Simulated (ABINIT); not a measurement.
**PtSe2: density, localisation and related maps**

```
CELL_PARAMETERS angstrom
3.72400 0.00000 0.00000
-1.86200 3.22508 0.00000
0.00000 0.00000 5.06200
ATOMIC_POSITIONS crystal
Pt 0.00000 0.00000 0.00000
Se 0.66667 0.33333 0.75000
Se 0.33333 0.66667 0.25000
```

Space group P-3m1; not relaxed (largest force 0.6 eV/Å); computed pressure about 7 GPa in this cell.

Method: Kohn-Sham DFT of a periodic cell, PBE, unnamed-code NC PBE (ABINIT 10.8.3).

The density is the valence pseudo-density of a pseudopotential calculation; it isn't the true density close to the nuclei.

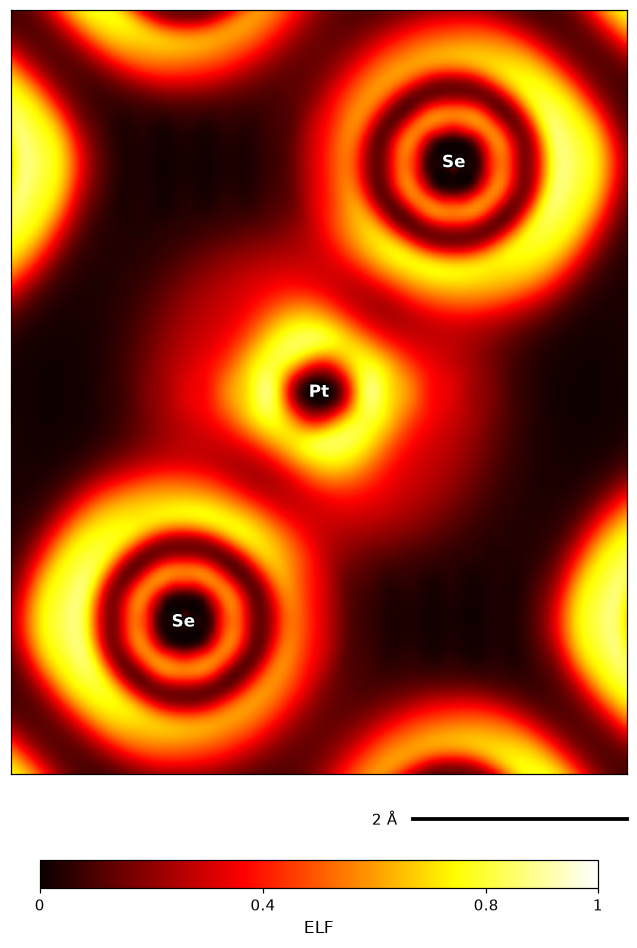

Figure 1. ELF on the (110) plane of the conventional cell.

### What do the fields say about this system?

- The section cuts through Pt and Se sites.
- Pt–Se (2.49 Å): the ELF is about 0.50 at the midpoint.
- The features right at Pt lie inside the core regions, where the map follows smoothed inner orbitals and isn't to be read closely.

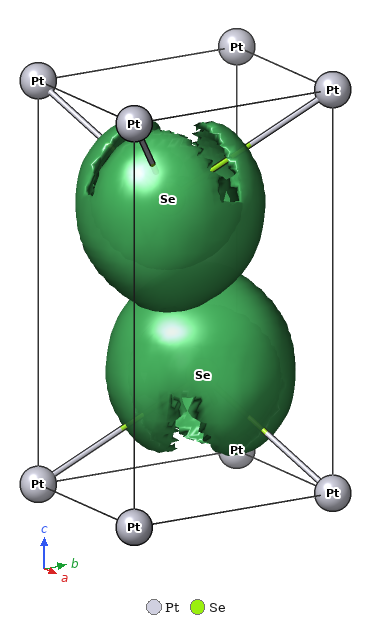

Figure 2. Isosurface of the electron localisation function at 0.6 (green), seen slightly off an axis. Core shells and regions of very low density are left out. Sticks mark near contacts.

### Describe the localisation domains.

The surface consists of two regions wrapped around Se (the valence shell of each), counted in one cell of 3 atoms. Regions shared between cells count once.

The PBE band structure behind this (3 atoms in its input) took 9.4 min on one thread of Arm Neoverse V1. The command was `abinit run.abi > log 2>&1`. The host was shared, so the time is rough.
